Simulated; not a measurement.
# SiH4 on C (001), part 3 of 4

This session takes C and sets out to compare the adsorption sites of SiH4.

DFT PBE+D3(BJ), scalar-relativistic, plane waves, PAW. Earlier steps stand in the parts before.

## Step 5: SiH4 put at a hollow (nearest C) site

File input.yaml:

```yaml
crystal:
  lattice:
    - [4.9300990165, 0.0, 0.0]
    - [-2.4650495082, 4.2695909914, 0.0]
    - [0.0, 0.0, 27.6849021521]
  atoms:
    - { symbol: C, position: [0.8333333333, 0.6666666667, 0.3070265502] }
    - { symbol: C, position: [0.8333333333, 0.1666666667, 0.3070265502] }
    - { symbol: C, position: [0.3333333333, 0.6666666667, 0.3070265502] }
    - { symbol: C, position: [0.3333333333, 0.1666666667, 0.3070265502] }
    - { symbol: C, position: [0.6666666667, 0.3333333333, 0.3070847049] }
    - { symbol: C, position: [0.6666666667, 0.8333333333, 0.3070847049] }
    - { symbol: C, position: [0.1666666667, 0.3333333333, 0.3070847049] }
    - { symbol: C, position: [0.1666666667, 0.8333333333, 0.3070847049] }
    - { symbol: C, position: [0.1666666667, 0.8333333333, 0.4279787988] }
    - { symbol: C, position: [0.1666666667, 0.3333333333, 0.4279787988] }
    - { symbol: C, position: [0.6666666667, 0.8333333333, 0.4279787988] }
    - { symbol: C, position: [0.6666666667, 0.3333333333, 0.4279787988] }
    - { symbol: C, position: [0.0, 0.5, 0.4280369534] }
    - { symbol: C, position: [0.0, 0.0, 0.4280369534] }
    - { symbol: C, position: [0.5, 0.5, 0.4280369534] }
    - { symbol: C, position: [0.5, 0.0, 0.4280369534] }
    - { symbol: C, position: [0.5, 0.0, 0.5489310473] }
    - { symbol: C, position: [0.5, 0.5, 0.5489310473] }
    - { symbol: C, position: [0.0, 0.0, 0.5489310473] }
    - { symbol: C, position: [0.0, 0.5, 0.5489310473] }
    - { symbol: C, position: [0.3333333333, 0.6666666667, 0.548989202] }
    - { symbol: C, position: [0.3333333333, 0.1666666667, 0.548989202] }
    - { symbol: C, position: [0.8333333333, 0.6666666667, 0.548989202] }
    - { symbol: C, position: [0.8333333333, 0.1666666667, 0.548989202] }
    - { symbol: H, position: [0.1666666667, 0.3333333333, 0.5988358655] }
    - { symbol: Si, position: [0.1666666667, 0.3333333333, 0.652294606] }
    - { symbol: H, position: [0.1685725255, 0.6163741617, 0.6705785721] }
    - { symbol: H, position: [-0.1163741617, 0.0521983638, 0.6705785721] }
    - { symbol: H, position: [0.4478016362, 0.3314274745, 0.6705785721] }
basis:
  ecutwfc: 420
kpoints:
  mp_grid: { grid: [6, 6, 1] }
hamiltonian:
  xc: pbe
  dispersion: d3bj
scf:
  occupations: { method: gaussian, width: 0.05 }
output:
  forces: true
  eigenvalues: true
  write_density: true
  write_potential: true
  elf: true
  volumetric_format: npy
relax:
  adjacent_minimum: "off"
  f_tol: 0.03
  max_steps: 70
  constraints: [{ sites: [0, 1, 2, 3, 4, 5, 6, 7] }]
efield:
  axis: 3
  dipole_correction: true
  ramp_width: 0.04
```

The run is started by

```bash
$ dft run input.yaml --threads 4 --pin off --max-ram 10240MiB --backend cpu --events-out ev --progress --plain --runs-dir out
```

Log:

```text
Warning: RAYON_NUM_THREADS=4 ignored (pool sized by the plan → 4); use --threads N
Engine: dft, aarch64-unknown-linux-gnu
Pseudopotentials: kind: paw
Pseudopotential: C, paw, valence charge 4, recommended cutoff 420 eV (normal), C.paw
Pseudopotential: H, paw, valence charge 1, recommended cutoff 420 eV (normal), H.paw
Pseudopotential: Si, paw, valence charge 4, recommended cutoff 420 eV (normal), Si.paw
Functional definition: PBE
  parameter kappa = 0.804
  parameter beta = 0.06672455060314922
  exchange = pbe_x(kappa = kappa, mu = beta*pi^2/3)
  correlation = pbe_c(beta = beta)
Crystal: 29 atoms, lattice volume = 582.754 Å³
Basis set: ecut = 420 eV, 11391 PW (Γ), exchange–correlation on 72×72×384 points (8 copies of the dense FFT grid, shifted against one another)
Bands: 81, of which v1, the nominal top of the filled ones, is band 52 counted from 1 (51 counted from 0)
Symmetry: 3 space group operations
Space group: P3 (ITA 143), of the structure as read, at distance tolerance 8.4e-5 Å
k-points: 8 of 36 (time reversal used)
Non-local potential: C, projectors of the file, l = 0: 2, l = 1: 2, l = 2: 1
Non-local potential: H, projectors of the file, l = 0: 2, l = 1: 1
Non-local potential: Si, projectors of the file, l = 0: 2, l = 1: 2, l = 2: 2
PAW form: soft (Blöchl's): semilocal exchange-correlation on the pseudo side does not see the compensation charge
PAW one-centre angular grid: C, 110 points (default); XC on 64 Gauss nodes
PAW one-centre angular grid: H, 110 points (default); XC on 64 Gauss nodes
PAW one-centre angular grid: Si, 110 points (default); XC on 64 Gauss nodes
Initial density: superposition of atomic densities (neutral atoms: chi_scale 0, normalization atom), corrected by the library's trained network
Initial wavefunctions: pseudopotential atomic-orbital guess
Functional: x = pbe(κ = 0.804, μ = 0.2195149727645171), c = pbe(β = 0.06672455060314922)
SCF iter   1: F=—  HF=-6723.851649 eV  |F-HF|=—  |Δ(HF+E_count)|=         —  Δρ=3.54e-3  dr2=3.37e-1  ethr=1.77e-3  p=-0.039 e·Å  D=-1.23e-2 V/Å  ΔV_dip=0.34 eV  dr2_dipole=1.86e-2  V_vac-E_F(+/−)=4.78/4.44 eV  ⟨swp⟩=9.1  Hψ=3790  notcnv=0  defer=117
efield: sawtooth ramp at fractional position 0.9688 (placed from the atoms, in the widest stretch of the axis that holds none; the zero of the levels goes with the place), width 0.0400; the density the first Hamiltonian is built on has a dipole p = -0.039 e·Å; the dipole correction subtracts the counter field D = -1.23e-2 V/Å, which shifts the + side's vacuum level by +0.34 eV against the − side's; the planar-averaged density in the ramp window peaks in size at 1.8e-5 e/Å³
preconditioner: auto → Resta (q_TF=auto, 2.047 Å⁻¹)  ε∞=2.1  [insulator: Δε(μ)=0.165 eV  Ē_g=14.740 eV  σ=0.050 eV  W_gap=0.98  n_scr=96 (ndim 8)  ℏωp=15.7 eV  f_vac=0.537  D(μ)=0.16/eV (n_scr^D=0)  ε∞_Penn≈2.1  vacuum switching on, ρ_ref=1.6e-2 e/Å³]
SCF iter   2: F=—  HF=-6723.875288 eV  |F-HF|=—  |Δ(HF+E_count)|=   2.36e-2  Δρ=2.34e-3  dr2=2.95e-1  ethr=3.24e-4  p=0.029 e·Å  D=8.86e-3 V/Å  ΔV_dip=-0.25 eV  dr2_dipole=1.34e-1  V_vac-E_F(+/−)=4.57/4.82 eV  ⟨swp⟩=2.4  Hψ=1006  notcnv=0  defer=180
SCF iter   3: F=—  HF=-6723.803294 eV  |F-HF|=—  |Δ(HF+E_count)|=   7.20e-2  Δρ=1.33e-3  dr2=3.01e-2  ethr=2.83e-4  p=-0.083 e·Å  D=-2.57e-2 V/Å  ΔV_dip=0.71 eV  dr2_dipole=1.29e-2  V_vac-E_F(+/−)=5.11/4.40 eV  ⟨swp⟩=2.2  Hψ=861  notcnv=0  defer=167
SCF iter   4: F=—  HF=-6723.842900 eV  |F-HF|=—  |Δ(HF+E_count)|=   3.96e-2  Δρ=1.79e-3  dr2=2.23e-1  ethr=2.90e-5  p=-0.171 e·Å  D=-5.30e-2 V/Å  ΔV_dip=1.47 eV  dr2_dipole=7.91e-2  V_vac-E_F(+/−)=5.51/4.04 eV  ⟨swp⟩=3.4  Hψ=932  notcnv=0  defer=170  recentre
SCF iter   5: F=—  HF=-6723.804735 eV  |F-HF|=—  |Δ(HF+E_count)|=   3.82e-2  Δρ=3.27e-4  dr2=9.03e-4  ethr=2.90e-5  p=-0.113 e·Å  D=-3.52e-2 V/Å  ΔV_dip=0.97 eV  dr2_dipole=2.93e-4  V_vac-E_F(+/−)=5.28/4.31 eV  ⟨swp⟩=2.2  Hψ=977  notcnv=0  defer=169
SCF iter   6: F=—  HF=-6723.805411 eV  |F-HF|=—  |Δ(HF+E_count)|=   6.76e-4  Δρ=2.84e-4  dr2=7.42e-3  ethr=8.68e-7  p=-0.115 e·Å  D=-3.56e-2 V/Å  ΔV_dip=0.98 eV  dr2_dipole=2.91e-3  V_vac-E_F(+/−)=5.29/4.30 eV  ⟨swp⟩=2.2  Hψ=873  notcnv=0  defer=169
SCF iter   7: F=—  HF=-6723.806476 eV  |F-HF|=—  |Δ(HF+E_count)|=   1.07e-3  Δρ=6.66e-4  dr2=3.42e-2  ethr=8.68e-7  p=-0.127 e·Å  D=-3.94e-2 V/Å  ΔV_dip=1.09 eV  dr2_dipole=1.27e-2  V_vac-E_F(+/−)=5.34/4.25 eV  ⟨swp⟩=2.0  Hψ=726  notcnv=0  defer=169  recentre
SCF iter   8: F=—  HF=-6723.805125 eV  |F-HF|=—  |Δ(HF+E_count)|=   1.35e-3  Δρ=1.08e-4  dr2=7.61e-4  ethr=8.68e-7  p=-0.118 e·Å  D=-3.68e-2 V/Å  ΔV_dip=1.02 eV  dr2_dipole=2.85e-4  V_vac-E_F(+/−)=5.31/4.29 eV  ⟨swp⟩=2.0  Hψ=658  notcnv=0  defer=169
SCF iter   9: F=-6723.805080 eV  HF=-6723.805097 eV  |F-HF|=1.71e-5  |Δ(HF+E_count)|=   2.81e-5  Δρ=1.53e-5  dr2=1.35e-5  ethr=2.16e-8  p=-0.120 e·Å  D=-3.72e-2 V/Å  ΔV_dip=1.03 eV  dr2_dipole=4.91e-6  V_vac-E_F(+/−)=5.31/4.28 eV  ⟨swp⟩=31.6  Hψ=7803  notcnv=0
SCF 1 converged in 9 iterations: F = -6723.805080 eV  dr2 = 1.35e-5
relax step   1: F+E_penalty+E_count = -6723.80508008 eV  Δ(F+E_penalty+E_count) = +0.000e0 eV  max|allowed force component| = 2.590e0 eV/Å  Δτ_max = 0.0000 Å  (9 SCF iters, dr2 threshold 2.25e-5 eV, accepted)
[... from here on, the SCF cycles and remarks between the steps are left out ...]
relax step   2: F+E_penalty+E_count = -6724.43355380 eV  Δ(F+E_penalty+E_count) = -6.285e-1 eV  max|allowed force component| = 7.230e-1 eV/Å  Δτ_max = 0.1947 Å  (6 SCF iters, dr2 threshold 1.00e-4 eV, accepted)
relax step   3: F+E_penalty+E_count = -6724.78826751 eV  Δ(F+E_penalty+E_count) = -3.547e-1 eV  max|allowed force component| = 2.128e-1 eV/Å  Δτ_max = 0.1950 Å  (6 SCF iters, dr2 threshold 3.27e-5 eV, accepted)
relax step   4: F+E_penalty+E_count = -6724.93273351 eV  Δ(F+E_penalty+E_count) = -1.445e-1 eV  max|allowed force component| = 1.212e-1 eV/Å  Δτ_max = 0.1949 Å  (9 SCF iters, dr2 threshold 3.53e-6 eV, accepted)
relax step   5: F+E_penalty+E_count = -6725.00088216 eV  Δ(F+E_penalty+E_count) = -6.815e-2 eV  max|allowed force component| = 9.676e-2 eV/Å  Δτ_max = 0.2000 Å  (7 SCF iters, dr2 threshold 1.27e-6 eV, accepted)
relax step   6: F+E_penalty+E_count = -6725.02997636 eV  Δ(F+E_penalty+E_count) = -2.909e-2 eV  max|allowed force component| = 2.597e-1 eV/Å  Δτ_max = 0.2000 Å  (7 SCF iters, dr2 threshold 3.04e-6 eV, accepted)
relax step   7: F+E_penalty+E_count = -6725.04167546 eV  Δ(F+E_penalty+E_count) = -1.170e-2 eV  max|allowed force component| = 2.972e-1 eV/Å  Δτ_max = 0.1275 Å  (6 SCF iters, dr2 threshold 4.30e-5 eV, accepted)
relax step   8: F+E_penalty+E_count = -6725.05353027 eV  Δ(F+E_penalty+E_count) = -1.185e-2 eV  max|allowed force component| = 1.837e-1 eV/Å  Δτ_max = 0.1950 Å  (7 SCF iters, dr2 threshold 8.83e-5 eV, accepted)
relax step   9: F+E_penalty+E_count = -6725.05347895 eV  Δ(F+E_penalty+E_count) = +5.132e-5 eV  max|allowed force component| = 9.247e-2 eV/Å  Δτ_max = 0.1013 Å  (6 SCF iters, dr2 threshold 1.29e-5 eV, rejected (line search))
relax step  10: F+E_penalty+E_count = -6725.05354623 eV  Δ(F+E_penalty+E_count) = -1.596e-5 eV  max|allowed force component| = 1.841e-1 eV/Å  Δτ_max = 0.0000 Å  (8 SCF iters, accepted)
relax step  11: F+E_penalty+E_count = -6725.05219219 eV  Δ(F+E_penalty+E_count) = +1.354e-3 eV  max|allowed force component| = 9.986e-2 eV/Å  Δτ_max = 0.1068 Å  (6 SCF iters, dr2 threshold 1.29e-5 eV, rejected (line search))
relax step  12: F+E_penalty+E_count = -6725.05636253 eV  Δ(F+E_penalty+E_count) = -2.816e-3 eV  max|allowed force component| = 2.462e-2 eV/Å  Δτ_max = 0.0525 Å  (10 SCF iters, accepted)
relax step  13: F+E_penalty+E_count = -6725.05688205 eV  Δ(F+E_penalty+E_count) = -5.195e-4 eV  max|allowed force component| = 4.373e-2 eV/Å  Δτ_max = 0.0562 Å  (8 SCF iters, accepted)
relax step  14: F+E_penalty+E_count = -6725.05701501 eV  Δ(F+E_penalty+E_count) = -1.330e-4 eV  max|allowed force component| = 1.813e-3 eV/Å  Δτ_max = 0.0077 Å  (8 SCF iters, accepted)
WARN: The output density's exchange-correlation potential varies sharply where the density is thin. Do not read a vacuum level from v_tot or v_xc, or from such a field of the output density. On a cell that repeats whose density bears no net charge and no dipole along the vacuum's axis use v_es (v_loc + v_h of the components); under efield.dipole_correction with no amplitude use v_es + v_field, which holds any external_charges[].barrier, or the levels of the report's work_function block, which leave it out; under a non-zero efield.amplitude the vacuum is tilted and has no level; on a cell that repeats and bears such a dipole with no correction it is tilted too, and efield.dipole_correction with no amplitude gives each side of its ramp a level where efield: is served; in a cell that repeats whose density bears a net charge (total_charge, or a fill off its count) it is curved and has none; of a slab under crystal.periodic whose density bears no net charge use v_es, which has a level on each side, short of where the two are joined; of another it falls or rises all the way out and has none; of a slab beside external_charges read slab_vacuum_level instead, which it has where they leave it neutral. The grid or the basis barely resolves most such structure, and the values can differ between equally converged runs; as a rule a tighter scf.convergence.dr2_threshold does not remove it. Where the density itself ripples (under the LDA too) a higher basis.ecutwfc lessens it. The files hold the spikes' plane waves up to the density's cutoff. Files: v_tot_of_output_density and the like, and their columns of v_z.tsv (output.write_potential); v_xc_of_output_density and the like, and their columns of v_comp_z.tsv (output.write_potential_components). Measured: with its Gaussian average of σ = 0.25 Å subtracted twice, the exchange-correlation potential is over 0.1 eV at 4 of the grid points where the equally averaged density (valence and model cores) is under 1e-3 e/Å³, and 0.118 eV at the most among them, at an averaged density of 4.9e-8 e/Å³. The input density's (outcome.potential() and, of a run that writes arrays, v_tot and v_xc) is over 0.1 eV, so measured, at 8 points of its own thin density, 0.121 eV at the most. See output.write_potential in the manual, Limitations
SCF converged after 8 iterations
Free energy (F): -6725.057015 eV
Harris-Foulkes:  -6725.057015 eV  (|F-HF|=8.78e-9)
Internal energy: -6725.053960 eV  (E = F + TS)
E sigma→0 (E₀):  -6725.055487 eV
Entropy (-TS):   -0.003055 eV (-0.105 meV/atom)
Fermi energy:    0.285849 eV
Dipole field:    D = -0.002544 V/Å  (p = -0.008194 e·Å, saw-weighted, corrected)
Work function:   Φ+ = 4.3464 eV   Φ− = 4.2758 eV
Levels:          The Fermi level and band energies are counted from a zero that moves with the ramp; work functions are not
--- Per-component energies (eV) ---
  E_band       = -890.384497
  E_kinetic    = 2275.637766
  E_local      = -79089.881267  (includes V_loc(G=0)·N_el)
  E_nonlocal   = 687.771958
  E_hartree    = 38461.515425
  E_xc         = -1242.245809
  E_vxc        = -1518.024285  (∫ρ·V_xc dr)
  E_paw        = -2899.421608  (= ΣΔE_a)
  E_vpaw       = -168.626270  (= ΣTr[D̂ρ^β])
  E_aug_tail   = -0.004776  (compensation charges beyond the density's cutoff)
  E_efield     = 0.000010  (sawtooth field / dipole correction)
  E_vefield    = -0.288289  (∫n·V_field dr)
  E_ewald      = 35085.004004
  E_disp       = -3.429662  (pairwise vdW)
  E_smearing   = -0.003055  (= −TS)
  E_closure    = 0.000000  (closes the sum)
  Σ components = -6725.057015   (vs F -6725.057015, Δ=0.00e0)
--- Forces (eV/Å), atoms counted from 1 ---
  atom   1  C      0.00000000     0.00000000     0.01404065
  atom   2  C      0.00000821     0.00000463     0.01401583
  atom   3  C     -0.00000009    -0.00000943     0.01401583
  atom   4  C     -0.00000812     0.00000479     0.01401583
  atom   5  C     -0.00000013    -0.00000585    -0.01399141
  atom   6  C     -0.00000500     0.00000304    -0.01399141
  atom   7  C     -0.00000000    -0.00000000    -0.01401971
  atom   8  C      0.00000513     0.00000281    -0.01399141
  atom   9  C     -0.00003251    -0.00000935     0.00000788
  atom  10  C     -0.00000000     0.00000000    -0.00005733
  atom  11  C      0.00002435    -0.00002348     0.00000788
  atom  12  C      0.00000816     0.00003283     0.00000788
  atom  13  C      0.00002532    -0.00002185    -0.00001128
  atom  14  C      0.00000627     0.00003286    -0.00001128
  atom  15  C     -0.00003159    -0.00001100    -0.00001128
  atom  16  C     -0.00000000    -0.00000000    -0.00004887
  atom  17  C     -0.00000000     0.00000000    -0.00042051
  atom  18  C      0.00010141    -0.00002234     0.00008205
  atom  19  C     -0.00007005    -0.00007665     0.00008205
  atom  20  C     -0.00003136     0.00009899     0.00008205
  atom  21  C     -0.00006232     0.00038800     0.00013689
  atom  22  C      0.00036718    -0.00014003     0.00013689
  atom  23  C     -0.00000000    -0.00000000    -0.00032439
  atom  24  C     -0.00030486    -0.00024797     0.00013689
  atom  25  H      0.00000000    -0.00000000     0.00181252
  atom  26  Si    -0.00000000     0.00000000    -0.00118650
  atom  27  H      0.00019048    -0.00051541    -0.00017761
  atom  28  H      0.00035112     0.00042266    -0.00017761
  atom  29  H     -0.00054160     0.00009275    -0.00017761
  max |Σ_I F_I| component: 1.71e-5 eV/Å
--- Band table (eV; the first three rows and the last of 8) ---
  k-point 0: bands = ["-19.3321", "-19.2297", "-19.1256", "-14.0230", "-14.0230", "-14.0229", "-13.9855", "-13.9855", "-13.9853", "-13.9453", "-13.9453", "-13.9452", "-12.9778", "-12.9771", "-12.9771", "-12.9466", "-12.9451", "-12.9451", "-12.9190", "-12.9182", "-12.9182", "-9.0145", "-7.9797", "-7.3495", "-6.6352", "-6.1478", "-6.1478", "-6.1477", "-6.1299", "-6.1299", "-6.1298", "-6.1097", "-6.1097", "-6.1096", "-3.9672", "-3.4363", "-3.4363", "-2.7458", "-2.7458", "-2.7392", "-2.7392", "-2.7317", "-2.7317", "-2.3403", "-2.3403", "-2.3382", "-2.1109", "-2.1109", "-2.1064", "-1.8438", "-1.8438", "-1.8412", "1.7428", "1.7494", "1.7494", "2.0288", "2.0446", "2.0446", "2.2326", "2.2404", "2.2404", "3.6580", "3.8654", "3.8788", "4.8062", "4.9950", "4.9950", "5.3324", "5.6104", "6.6504", "6.9221", "7.5480", "7.5484", "7.5484", "7.6820", "7.6841", "7.6841", "7.8172", "7.8200", "7.8200", "8.0383"]
[... 3 lines left out ...]
--- Relaxed structure (14 steps of the walk, 12 accepted, 0 SCFs on fresh bases) ---
  F+E_penalty+E_count = -6725.05701501 eV   max|allowed force component| = 1.813e-3 eV/Å
  atoms:
    - { symbol: C, position: [0.8333333333333335, 0.6666666666666667, 0.3070265502] }
    - { symbol: C, position: [0.8333333333333335, 0.16666666666666666, 0.3070265502] }
    - { symbol: C, position: [0.3333333333333334, 0.6666666666666667, 0.3070265502] }
    - { symbol: C, position: [0.3333333333333334, 0.1666666666666667, 0.3070265502] }
    - { symbol: C, position: [0.6666666666666667, 0.3333333333333333, 0.3070847049] }
    - { symbol: C, position: [0.6666666666666667, 0.8333333333333335, 0.3070847049] }
    - { symbol: C, position: [0.16666666666666669, 0.33333333333333337, 0.3070847049] }
    - { symbol: C, position: [0.16666666666666663, 0.8333333333333334, 0.3070847049] }
    - { symbol: C, position: [0.16666648218460384, 0.8333332304759751, 0.4287431883228248] }
    - { symbol: C, position: [0.16666666666666669, 0.33333333333333337, 0.42873955773080125] }
    - { symbol: C, position: [0.6666667695240251, 0.8333332517086289, 0.4287431883228248] }
    - { symbol: C, position: [0.6666667482913712, 0.33333351781539616, 0.4287431883228248] }
    - { symbol: C, position: [5.755109881155906e-7, 0.4999994301007324, 0.428797927340915] }
    - { symbol: C, position: [5.698992675611234e-7, 1.14541025563499e-6, 0.428797927340915] }
    - { symbol: C, position: [0.49999885458974436, 0.49999942448901175, 0.428797927340915] }
    - { symbol: C, position: [0.5, 1.7546628262011112e-18, 0.42880034378862025] }
    - { symbol: C, position: [0.5, 1.7546628262011112e-18, 0.5503660728974564] }
    - { symbol: C, position: [0.49999981006442595, 0.4999998542564642, 0.5503239079338688] }
    - { symbol: C, position: [4.4192038276203384e-8, 1.8993557412208744e-7, 0.5503239079338688] }
    - { symbol: C, position: [1.457435358231951e-7, 0.4999999558079616, 0.5503239079338688] }
    - { symbol: C, position: [0.3333325454843045, 0.6666652793340376, 0.5503524609905756] }
    - { symbol: C, position: [0.3333327338497332, 0.16666745451569553, 0.5503524609905756] }
    - { symbol: C, position: [0.8333333333333335, 0.6666666666666667, 0.5503936266531054] }
    - { symbol: C, position: [0.8333347206659625, 0.16666726615026684, 0.5503524609905756] }
    - { symbol: H, position: [0.16666666666666674, 0.33333333333333337, 0.6443855335667007] }
    - { symbol: Si, position: [0.16666666666666674, 0.33333333333333337, 0.6981531502273788] }
    - { symbol: H, position: [0.1669935399691223, 0.6190581126966476, 0.7160217345872529] }
    - { symbol: H, position: [-0.11905811269664737, 0.04793542727247486, 0.7160217345872529] }
    - { symbol: H, position: [0.45206457272752526, 0.3330064600308777, 0.7160217345872529] }
```

Wall time 3.7 min (4 threads of Arm Neoverse V1, shared host); peak memory 1.4 GiB.

Relaxation path:

| step | energy from step 1 (eV/cell) | largest force component (eV/Å) |
| --- | --- | --- |
| 1 | 0.0000 | 2.5896 |
| 2 | -0.6285 | 0.7230 |
| 3 | -0.9832 | 0.2128 |
| 4 | -1.1277 | 0.1212 |
| 5 | -1.1958 | 0.0968 |
| 6 | -1.2249 | 0.2597 |
| 7 | -1.2366 | 0.2972 |
| 8 | -1.2485 | 0.1837 |
| 9 | -1.2484 | 0.0925 |
| 10 | -1.2485 | 0.1841 |
| 11 | -1.2471 | 0.0999 |
| 12 | -1.2513 | 0.0246 |
| 13 | -1.2518 | 0.0437 |
| 14 | -1.2519 | 0.0018 |

Step 1 is the start. Steps 9, 11 were tried and not accepted.

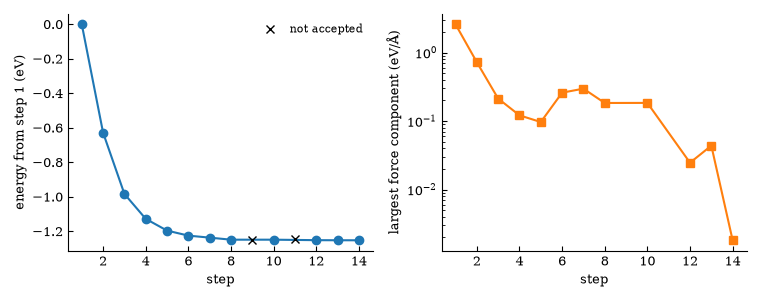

Energy and largest force along the relaxation.

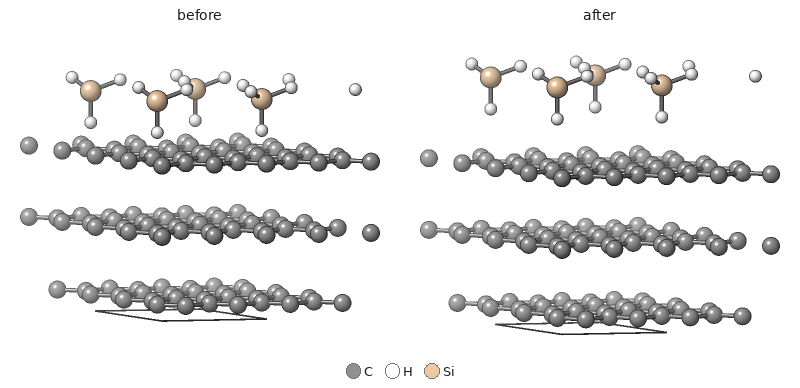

The structure before (left) and after (right) the relaxation, drawn at the same scale.

From the log: work function 4.35 eV (top face), 4.28 eV (bottom face); gap on the mesh 16 meV, too small against the smearing to count; dipole along +c -0.008 e·Å per cell.

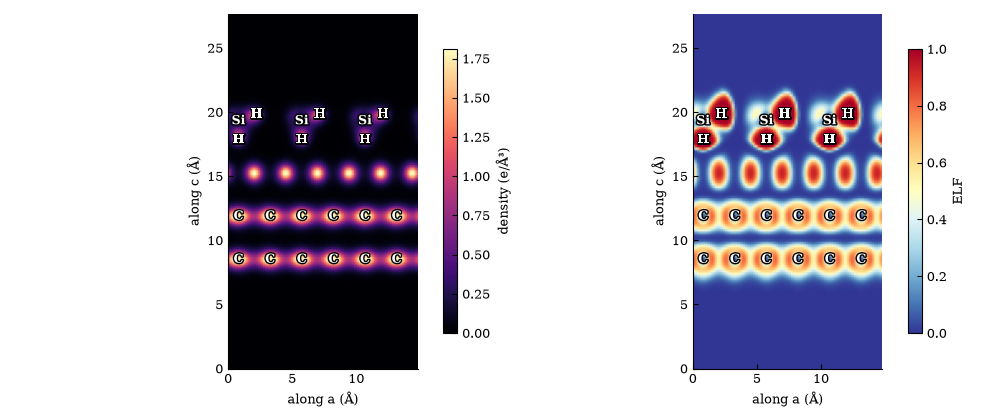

Density (left) and ELF (right) in a lattice plane of the grid's cell (edges 4.93 and 27.68 Å, at 0.333 of the third edge), which holds C and H and Si. Only atoms in the plane are labelled. Both are smooth fields of the valence electrons: close to the nuclei they are not physical.

Maxima of ELF outside the ion cores: 1.00 at H; 0.94 on the C–C line, 0.7 Å from C.

(Continued in part 4 of 4.)
